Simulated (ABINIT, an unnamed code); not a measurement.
Consider BP, space group F-43m.

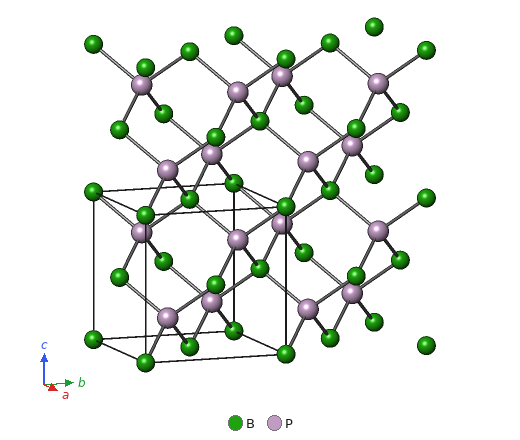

The structure (boron green, phosphorus pink). Bonds to atoms that aren't drawn are left out. 1×2×2 conventional cells are drawn. Some periodic images of atoms are drawn too.

```xyz
2
Lattice="-2.2436 0.0000 2.2436 0.0000 2.2436 2.2436 -2.2436 2.2436 0.0000" Properties=species:S:1:pos:R:3 pbc="T T T"
B     0.0000    0.0000    0.0000
P    -1.1218    1.1218    1.1218
```

Method: DFT LDA, scalar-relativistic, plane waves, PseudoDojo norm-conserving pseudopotentials (ABINIT 10.8.3). Settings: cutoff 47 Ha, 8×8×8 k-mesh, ecutsm 3 Ha, nonlocal form spherical harmonics, fixed occupations, acoustic sum rule “1”, chneut 1.

**Question.** What does the calculation give for the static dielectric tensor (ions relaxed, fixed cell)?

Cubic symmetry reduces a second-rank tensor to one number. Polar modes add to the electronic screening, so the static value lies above ε∞ (9.14 on average), here by 0.17. The static dielectric tensor (ions relaxed, fixed cell) is isotropic, 9.30.

Static dielectric tensor (ions relaxed, fixed cell):

```
9.30 0.00 0.00
0.00 9.30 0.00
0.00 0.00 9.30
```

Wall times in the study that this comes from, which may hold more runs than are used here (ABINIT, LDA, BP, 2 atoms, k-mesh 8×8×8, cutoff 47 Ha), on shared hosts:

| run | hardware | wall time |
| --- | --- | --- |
| single point | 4 MPI ranks of Intel Xeon at 2.70GHz | 11 s |
| zone-centre linear response | 4 MPI ranks of Intel Xeon at 2.70GHz | 11 min |
| zone-centre analysis | 1 thread of Intel Xeon at 2.70GHz | 0.73 s |

Each time is that of one step. Some steps read the files of earlier runs, which need not all be listed here.

[Host names and launcher messages were left out of these logs when they were recorded.]

[Logs are printed without paths, hosts, clocks, repeated set-up lines and the standing remarks that a program may print on its own settings, such as how far it seeks lower states.]

[Hosts, paths, dates, database ids (printed as entryN), source tags and the programs' standing remarks are cut or masked in the printed files.]
